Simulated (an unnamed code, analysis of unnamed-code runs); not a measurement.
**Al2ZnS4 (Fd-3m), nudged elastic band: H transfer from S to S (q = +1)**

Aim: the barrier of one jump in Al2ZnS4 (Fd-3m) at charge +1: H transfer from S to S. The model is a cell of 56 host atoms with 1 H put in; H is the atom that moves.

Main program and level: unnamed code; plane-wave PAW DFT, HSE06; nudged elastic band between two relaxed defect structures at fixed charge in a uniform background.

In doubt: a hybrid run on one k-point, which bears on gaps, levels and energies.

## Step 1: Set-up

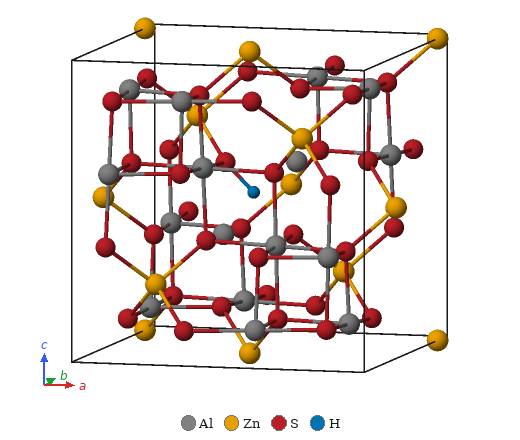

Start, viewed slightly off an axis; aluminium grey, zinc orange, sulfur red, hydrogen blue. Bonds to atoms that aren't drawn are left out. Some periodic images of atoms are drawn too.

The cell holds 57 atoms: 16 Al, 8 Zn, 32 S and 1 H. Its edges and angles: a = 9.974 Å, b = 9.974 Å, c = 9.974 Å, α = 90.0°, β = 90.0°, γ = 90.0°. It derives from Al2ZnS4 (space group Fd-3m). Nearest the centre at fractional (0.500, 0.616, 0.500): H57 at 0.28 Å, S26 at 1.64 Å, S56 at 1.64 Å, Al6 at 1.77 Å, Al12 at 1.77 Å, S33 at 2.83 Å, S51 at 2.83 Å, Al15 at 2.98 Å. The cell carries charge +1.

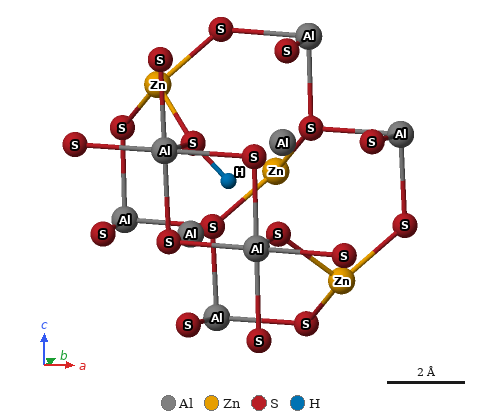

The atoms within 5 Å of the centre.

The cell's shortest repeat is 10.0 Å.

## Step 2: Relaxation of the start point, charge +1

A barrier is counted from a minimum, so both ends are relaxed first. Small random displacements break the symmetry of the ideal sites, so that the defect can distort if it gains by it. The charge of +1 is set by the electron count, and a uniform background keeps the cell neutral.

File qp1.start/input.yaml:

```yaml
crystal:
  lattice:
    - [9.97404457, 0.0, 0.0]
    - [0.0, 9.97404457, 0.0]
    - [0.0, 0.0, 9.97404457]
  atoms:
    - { symbol: Al, position: [0.375, 0.375, 0.625] }
    - { symbol: Al, position: [0.375, 0.875, 0.125] }
    - { symbol: Al, position: [0.875, 0.375, 0.125] }
    - { symbol: Al, position: [0.875, 0.875, 0.625] }
    - { symbol: Al, position: [0.375, 0.125, 0.875] }
    - { symbol: Al, position: [0.375, 0.625, 0.375] }
    - { symbol: Al, position: [0.875, 0.125, 0.375] }
    - { symbol: Al, position: [0.875, 0.625, 0.875] }
    - { symbol: Al, position: [0.125, 0.125, 0.625] }
    - { symbol: Al, position: [0.125, 0.625, 0.125] }
    - { symbol: Al, position: [0.625, 0.125, 0.125] }
    - { symbol: Al, position: [0.625, 0.625, 0.625] }
    - { symbol: Al, position: [0.125, 0.375, 0.875] }
    - { symbol: Al, position: [0.125, 0.875, 0.375] }
    - { symbol: Al, position: [0.625, 0.375, 0.375] }
    - { symbol: Al, position: [0.625, 0.875, 0.875] }
    - { symbol: Zn, position: [0.25, 0.25, 0.25] }
    - { symbol: Zn, position: [0.25, 0.75, 0.75] }
    - { symbol: Zn, position: [0.75, 0.25, 0.75] }
    - { symbol: Zn, position: [0.75, 0.75, 0.25] }
    - { symbol: Zn, position: [0.0, 0.0, 0.0] }
    - { symbol: Zn, position: [0.0, 0.5, 0.5] }
    - { symbol: Zn, position: [0.5, 0.0, 0.5] }
    - { symbol: Zn, position: [0.5, 0.5, 0.0] }
    - { symbol: S, position: [0.38406687, 0.11593313, 0.11593313] }
    - { symbol: S, position: [0.38406687, 0.61593313, 0.61593313] }
    - { symbol: S, position: [0.88406687, 0.11593313, 0.61593313] }
    - { symbol: S, position: [0.88406687, 0.61593313, 0.11593313] }
    - { symbol: S, position: [0.36593313, 0.36593313, 0.86593313] }
    - { symbol: S, position: [0.36593313, 0.86593313, 0.36593313] }
    - { symbol: S, position: [0.86593313, 0.36593313, 0.36593313] }
    - { symbol: S, position: [0.86593313, 0.86593313, 0.86593313] }
    - { symbol: S, position: [0.38406687, 0.38406687, 0.38406687] }
    - { symbol: S, position: [0.38406687, 0.88406687, 0.88406687] }
    - { symbol: S, position: [0.88406687, 0.38406687, 0.88406687] }
    - { symbol: S, position: [0.88406687, 0.88406687, 0.38406687] }
    - { symbol: S, position: [0.36593313, 0.13406687, 0.63406687] }
    - { symbol: S, position: [0.36593313, 0.63406687, 0.13406687] }
    - { symbol: S, position: [0.86593313, 0.13406687, 0.13406687] }
    - { symbol: S, position: [0.86593313, 0.63406687, 0.63406687] }
    - { symbol: S, position: [0.13406687, 0.36593313, 0.63406687] }
    - { symbol: S, position: [0.13406687, 0.86593313, 0.13406687] }
    - { symbol: S, position: [0.63406687, 0.36593313, 0.13406687] }
    - { symbol: S, position: [0.63406687, 0.86593313, 0.63406687] }
    - { symbol: S, position: [0.13406687, 0.13406687, 0.86593313] }
    - { symbol: S, position: [0.13406687, 0.63406687, 0.36593313] }
    - { symbol: S, position: [0.63406687, 0.13406687, 0.36593313] }
    - { symbol: S, position: [0.63406687, 0.63406687, 0.86593313] }
    - { symbol: S, position: [0.11593313, 0.38406687, 0.11593313] }
    - { symbol: S, position: [0.11593313, 0.88406687, 0.61593313] }
    - { symbol: S, position: [0.61593313, 0.38406687, 0.61593313] }
    - { symbol: S, position: [0.61593313, 0.88406687, 0.11593313] }
    - { symbol: S, position: [0.11593313, 0.11593313, 0.38406687] }
    - { symbol: S, position: [0.11593313, 0.61593313, 0.88406687] }
    - { symbol: S, position: [0.61593313, 0.11593313, 0.88406687] }
    - { symbol: S, position: [0.61593313, 0.61593313, 0.38406687] }
    - { symbol: H, position: [0.480459, 0.615625, 0.519541] }
total_charge: 1
basis:
  ecutwfc: 420
  xc_grid: 2
hamiltonian:
  xc: hse06
kpoints:
  mp_grid: { grid: [1, 1, 1], shift: [0.25, 0.25, 0.25] }
scf:
  occupations: { method: fixed }
  max_iter: 150
output:
  forces: true
relax:
  f_tol: 0.02
  max_steps: 70
  random_displacement: { amplitude: 0.03, seed: 4437 }
```

Started as:

```sh
dft run input.yaml --threads 32 --pin off --max-ram 131891MiB --backend cuda --events-out ev --progress --plain --runs-dir out
```

The program printed:

```text
Warning: kpoints.mp_grid.shift: disabling space-group detection — at a shift other than 0 and half a step a hybrid functional's run that is held to the crystal's symmetry can end above its lowest stat [...]
[...]
exact exchange: scf.exx.singularity resolves to wigner_seitz, which cuts the screened interaction at the faces of the exchange supercell's Wigner-Seitz cell, so that each pair interacts once, at the s [...]
Engine: dft, aarch64-unknown-linux-gnu
[...]
Pseudopotential: Al, paw, valence charge 3, recommended cutoff 420 eV (normal), Al.paw
Pseudopotential: Zn, paw, valence charge 12, recommended cutoff 420 eV (normal), Zn.paw
Pseudopotential: S, paw, valence charge 6, recommended cutoff 420 eV (normal), S.paw
Pseudopotential: H, paw, valence charge 1, recommended cutoff 420 eV (normal), H.paw
Functional definition: HSE06
[...]
Crystal: 57 atoms, lattice volume = 992.234 Å³
[...]
Bands: 225, of which v1, the nominal top of the filled ones, is band 168 counted from 1 (167 counted from 0)
[...]
k-points: 1
[...]
SCF 1 converged in 11 iterations: F = -64095.696887 eV  dr2 = 5.00e-8
[...]
SCF 4 converged in 9 iterations: F = -64124.793226 eV  dr2 = 7.75e-5
[...]
hybrid outer 1: dexx = +4.849e-1 eV, tail = 2.06e-3 eV
[...]
relax step  10: F+E_penalty+E_count = -64125.77401592 eV  Δ(F+E_penalty+E_count) = -2.336e-2 eV  max|allowed force component| = 2.337e-1 eV/Å  Δτ_max = 0.2000 Å  (13 SCF iters, dr2 threshold 8.62e-6 e [...]
[...]
SCF 31 converged in 2 iterations: F = -64125.790484 eV  dr2 = 1.08e-9
[...]
hybrid outer 2: dexx = +4.553e-6 eV, tail = 1.05e-7 eV, Δε = 3.60e-4 eV (about 1.49e-5 eV left of the loop's levels), ΔF = 2.20e-2 eV/Å (tail 5.83e-3)
[...]
```

The job ended after 40 s (1 × NVIDIA GB200 with 32 threads of Arm Neoverse V2, shared host; peak memory 2.3 GiB; 2.3 min of CPU time).

Step by step:

```csv
step,energy less that of the first step (eV),largest force component (eV/Å)
1,0.0000,3.0763
2,-1.2324,1.2057
3,-1.5851,0.5566
4,-1.7468,0.5999
5,-1.8456,0.5692
6,-1.9155,0.4151
7,-1.9896,0.4879
8,-2.0915,0.6518
9,-2.1739,0.2460
10,-2.1973,0.2337
11,-2.2076,0.2177
12,-2.2138,0.0553
13,-2.2138,0.0551
14,-2.2138,0.0407
15,-2.2151,0.0054
```

Relaxation step 14 was tried and not accepted.

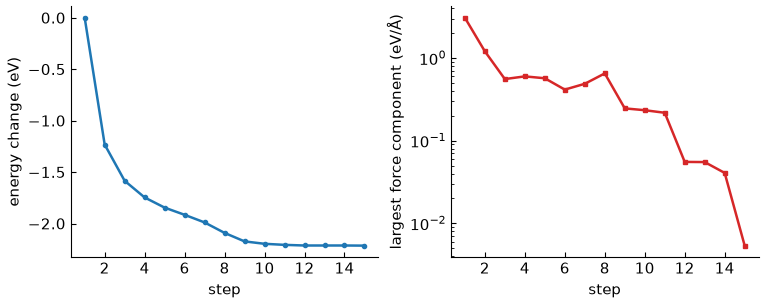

Energy and largest force along the relaxation.

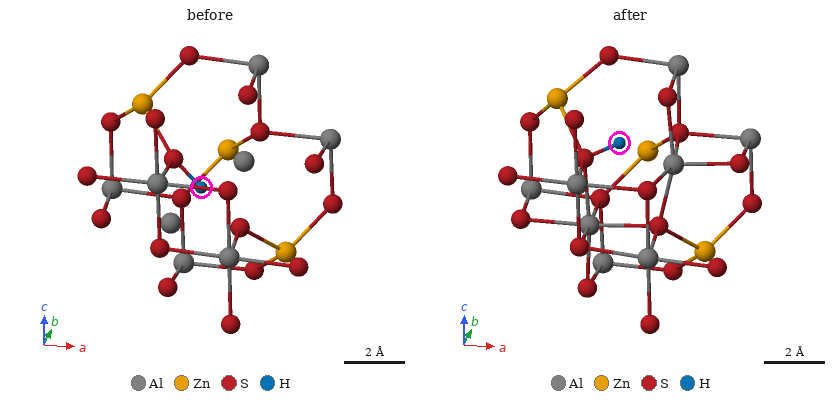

Before and after: the atoms that start within 5 Å of the centre. H57, which moves most, is ringed if it is among them.

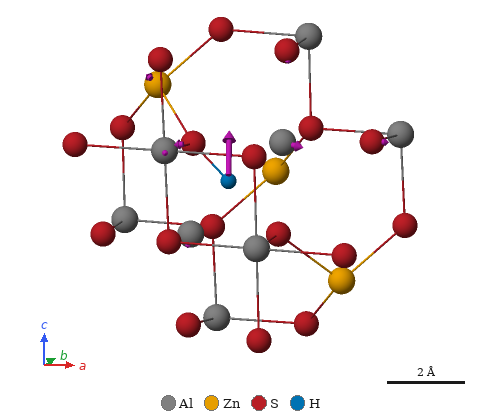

Displacements in the relaxation from the typed sites near the centre, scaled, the mean shift taken out; the longest in the cell stands for 1.50 Å.

The atoms that moved most (Å, from the sites as typed, ahead of the random displacement, the mean shift of all atoms taken out):

```csv
atom,dx,dy,dz,length
H57,-0.200,0.785,1.263,1.500
Al12,0.375,-0.089,-0.064,0.391
S26,-0.307,0.014,-0.039,0.310
Zn18,-0.183,0.114,0.110,0.242
S40,0.202,0.008,0.001,0.202
Zn22,0.052,-0.077,-0.087,0.128
Al1,0.032,-0.100,-0.008,0.105
Al6,-0.021,-0.008,-0.097,0.099
```

Neighbours of H57 at the end:

```csv
atom,distance (Å)
S26,1.359
Al12,2.180
S44,2.396
Zn18,2.639
S48,2.807
Al6,3.016
S56,3.102
S34,3.107
```

Numbers from this step:

* free energy: -64125.7918 eV
* r.m.s. move of the farther half of the atoms: 0.03089 Å
* largest move from the ideal geometry of this structure, a common shift of the far atoms taken out: 1.521 Å

The relaxation gained 2.215 eV and ended with a largest force component of 0.0054 eV/Å.

## Step 3: Relaxation of the end point, charge +1

The end point is relaxed in the same cell and settings, so that the two energies compare. Atoms more than 3.2 Å from the middle of the hop start where the first relaxation left them, the nearer ones on or close to their ideal places, with small random displacements.

File qp1.end/input.yaml:

```yaml
crystal:
  lattice:
    - [9.97404457, 0.0, 0.0]
    - [0.0, 9.97404457, 0.0]
    - [0.0, 0.0, 9.97404457]
  atoms:
    - { symbol: Al, position: [0.375, 0.375, 0.625] }
    - { symbol: Al, position: [0.37479871, 0.87590099, 0.12431818] }
[... 3 atom lines left out ...]
    - { symbol: Al, position: [0.375, 0.625, 0.375] }
[... 5 atom lines left out ...]
    - { symbol: Al, position: [0.625, 0.625, 0.625] }
[... 2 atom lines left out ...]
    - { symbol: Al, position: [0.625, 0.375, 0.375] }
[... 4 atom lines left out ...]
    - { symbol: Zn, position: [0.74871428, 0.75200459, 0.25202338] }
[... 5 atom lines left out ...]
    - { symbol: S, position: [0.38406687, 0.61593313, 0.61593313] }
[... 3 atom lines left out ...]
    - { symbol: S, position: [0.36593313, 0.86593313, 0.36593313] }
[... 2 atom lines left out ...]
    - { symbol: S, position: [0.38406687, 0.38406687, 0.38406687] }
[... 10 atom lines left out ...]
    - { symbol: S, position: [0.63406687, 0.86593313, 0.63406687] }
[... 6 atom lines left out ...]
    - { symbol: S, position: [0.61593313, 0.38406687, 0.61593313] }
[... 4 atom lines left out ...]
    - { symbol: S, position: [0.61593313, 0.61593313, 0.38406687] }
    - { symbol: H, position: [0.519541, 0.615625, 0.480459] }
total_charge: 1
basis:
  ecutwfc: 420
  xc_grid: 2
hamiltonian:
  xc: hse06
kpoints:
  mp_grid: { grid: [1, 1, 1], shift: [0.25, 0.25, 0.25] }
scf:
  occupations: { method: fixed }
  max_iter: 150
output:
  forces: true
relax:
  f_tol: 0.02
  max_steps: 70
  random_displacement: { amplitude: 0.01, seed: 4437 }
```

The program printed:

```text
[...]
Crystal: 57 atoms, lattice volume = 992.234 Å³
[...]
k-points: 1
[...]
SCF 1 converged in 11 iterations: F = -64095.868629 eV  dr2 = 4.94e-8
[...]
hybrid outer 1: dexx = +3.898e0 eV, tail = 1.62e-2 eV
[...]
relax step   2: F+E_penalty+E_count = -64124.83867986 eV  Δ(F+E_penalty+E_count) = -1.052e0 eV  max|allowed force component| = 9.779e-1 eV/Å  Δτ_max = 0.1881 Å  (15 SCF iters, dr2 threshold 1.00e-4 eV [...]
[...]
relax step   8: F+E_penalty+E_count = -64125.51407949 eV  Δ(F+E_penalty+E_count) = -6.156e-2 eV  max|allowed force component| = 2.966e-1 eV/Å  Δτ_max = 0.1942 Å  (12 SCF iters, dr2 threshold 2.05e-5 e [...]
[...]
relax step  15: F+E_penalty+E_count = -64125.79151749 eV  Δ(F+E_penalty+E_count) = -1.956e-3 eV  max|allowed force component| = 1.870e-2 eV/Å  Δτ_max = 0.0350 Å  (18 SCF iters, accepted)
[...]
```

The job ended after 34 s (1 × NVIDIA GB200 with 32 threads; peak memory 2.3 GiB; 2.3 min of CPU time).

Relaxation path:

```csv
step,energy less that of the first step (eV),largest force component (eV/Å)
1,0.0000,2.6106
2,-1.0521,0.9779
3,-1.1903,0.8020
4,-1.3526,0.6003
5,-1.4616,0.5896
6,-1.5694,0.4046
7,-1.6659,0.2408
8,-1.7275,0.2966
9,-1.7900,0.3406
10,-1.8692,0.6585
11,-1.9493,0.5960
12,-1.9870,0.2412
13,-1.9984,0.1317
14,-2.0030,0.0496
15,-2.0049,0.0187
```

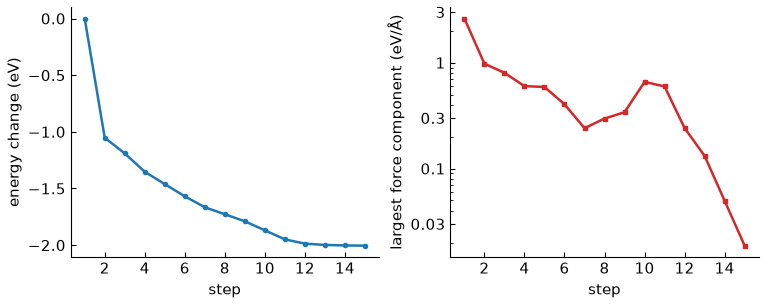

Energy and largest force along the relaxation.

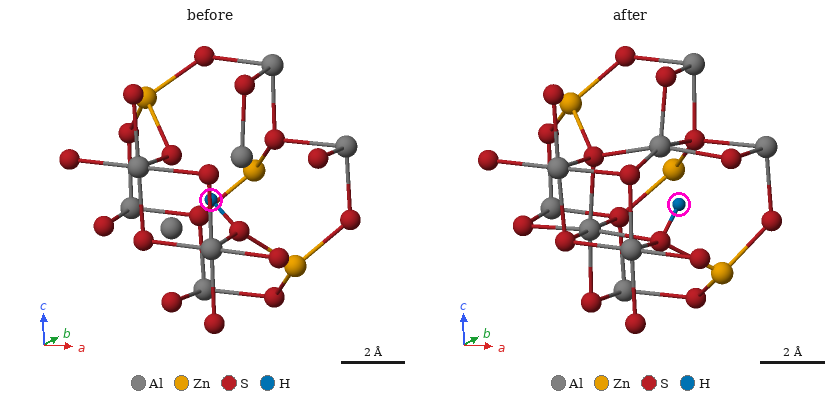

Before and after: the atoms that start within 5 Å of the centre. H57, which moves most, is ringed if it is among them.

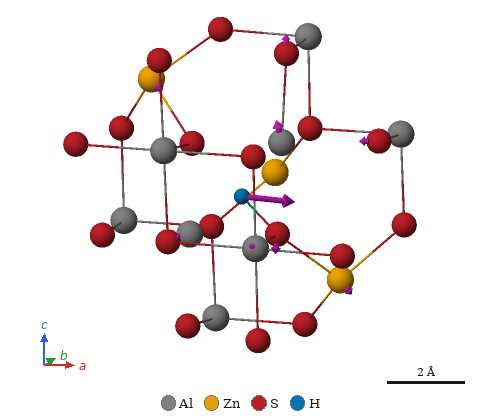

Displacements in the relaxation from the typed sites near the centre, scaled, the mean shift taken out; the longest in the cell stands for 1.50 Å.

The atoms that moved most (Å, from the sites as typed, ahead of the random displacement, the mean shift of all atoms taken out):

```csv
atom,dx,dy,dz,length
H57,1.247,0.806,-0.205,1.499
Al12,-0.062,-0.084,0.376,0.390
S56,-0.038,0.022,-0.308,0.311
S40,-0.288,-0.043,-0.005,0.291
S48,-0.012,0.018,0.271,0.272
Zn18,0.186,-0.124,-0.142,0.265
Zn20,0.125,0.100,-0.204,0.260
Zn24,-0.102,-0.059,0.080,0.142
```

Neighbours of H57 at the end:

```csv
atom,distance (Å)
S56,1.359
Al12,2.189
S44,2.387
Zn20,2.640
S40,2.825
Al6,3.004
S26,3.094
S36,3.110
```

Read from the output:

```
free energy                                                                                       : -64125.7915 eV
r.m.s. move of the farther half of the atoms                                                      : 0.03340 Å
largest move from the ideal geometry of this structure, a common shift of the far atoms taken out : 1.516 Å
```

The relaxation gained 2.005 eV and ended with a largest force component of 0.019 eV/Å. The end lies within 1 meV of the start.

(Part 1 of 2 ends here.)

[Logs are printed without paths, hosts, clocks, repeated set-up lines and the standing remarks that a program may print on its own settings, such as how far it seeks lower states.]

[Hosts, paths, dates, database ids (printed as entryN), source tags and the programs' standing remarks are cut or masked in the printed files.]
